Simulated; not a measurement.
## Single-point calculation of C2H6AsNSi

System: C2H6AsNSi.
Method: RKS r2SCAN50/aug-pcseg-2.

Some settings of this run were made unusual or wrong on purpose. The geometry was changed on purpose from one at this level: PBE0-D4/def2-TZVP.

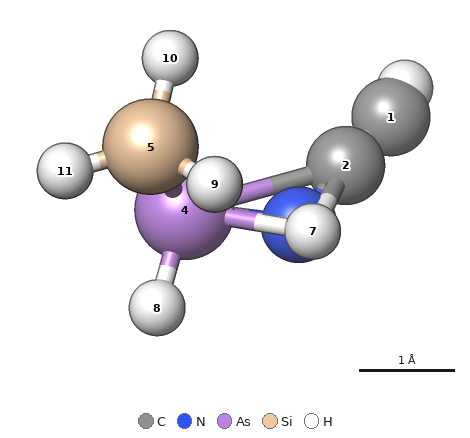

Fig. 1: The input geometry (ball-and-stick view, seen at a tilt; atoms are numbered from 1 in the order of the input).

### Input
```yaml
crystal:
  periodic: [false, false, false]
  atoms:
    - {symbol: C, position_ang: [1.303059, 1.678030, 0.111964]}
    - {symbol: C, position_ang: [1.015838, 0.910717, 0.281012]}
    - {symbol: N, position_ang: [0.723204, 0.045484, 0.526741]}
    - {symbol: As, position_ang: [0.402451, -0.661109, -0.407671]}
    - {symbol: Si, position_ang: [-1.193949, -0.668611, -0.368113]}
    - {symbol: H, position_ang: [1.341232, 2.018606, -0.027030]}
    - {symbol: H, position_ang: [0.268969, -0.005482, 0.943503]}
    - {symbol: H, position_ang: [0.469152, -1.649638, 0.132215]}
    - {symbol: H, position_ang: [-1.309199, -0.575123, 0.557693]}
    - {symbol: H, position_ang: [-1.275252, 0.185861, -0.886819]}
    - {symbol: H, position_ang: [-1.375282, -1.479094, -0.804018]}
basis:
  gaussian: {orbitals: aug-pcseg-2}
hamiltonian: {xc: {name: r2SCAN50}}
```

Launched with:
```bash
dft run in.yaml --threads 4 --pin off --events-out ev --progress --plain --max-ram 10444MiB
```

### Log
```
Functional definition: r2SCAN50
  name "r2SCAN50"
  cite "Bursch, Neugebauer, Ehlert & Grimme, J. Chem. Phys. 156, 134105 (2022) doi:10.1063/5.0086040"
  cite "Furness, Kaplan, Ning, Perdew & Sun, J. Phys. Chem. Lett. 11, 8208 (2020) doi:10.1021/acs.jpclett.0c02405"
  cite "Furness, Kaplan, Ning, Perdew & Sun, J. Phys. Chem. Lett. 11, 9248 (2020) doi:10.1021/acs.jpclett.0c03077"
  parent r2scan
  parameter a = 0.5
  parameter k0 = 0.174
  parameter k1 = 0.065
  parameter a1 = 4.9479
  exchange = (1 - a)*r2scan_x(k0 = k0, k1 = k1, a1 = a1) + a*exact_x
  correlation = r2scan_c
1933 factors; their error is unknown
mean field evaluation 1: about -72212.1821 eV, gradient 1.2e2 eV
mean field evaluation 2: about -72216.0336 eV, gradient 9.6e1 eV
mean field evaluation 4: about -72234.3609 eV, gradient 6.0e0 eV
mean field evaluation 8: about -72235.0971 eV, gradient 6.6e-1 eV
mean field evaluation 16: about -72235.0973 eV, gradient 1.7e-5 eV
a density is far from that of the atoms, so the factors are made again for it
2424 factors; integrals over basis functions are off by at most 1.1e-3 eV
mean field -72235.09857247 eV, -2654.5909098299 hartree, gradient 2.7e-5 eV, S^2 0.000000; 0 other end points of the search recorded, 1 dependent functions left out
reference -72235.09859314 eV, -2654.5909105895 hartree; 36, 36 occupied and 348, 348 virtual orbitals, 2424 factors
Total energy: -72235.09859314 eV, -2654.5909105895 hartree
```

### Outcome

- outcome: converged
- total energy: −72235.0986 eV
- SCF solution under orbital rotations: stable
- hardware: 4 threads of AMD EPYC, 163 GiB of memory available, shared host
- wall time: 46 s (CPU time 2.9 min)
- peak memory: 2 GiB

### What went wrong

This input holds a deliberate fault: squeeze. The program still converged; that alone doesn't make its numbers results for the intended system.
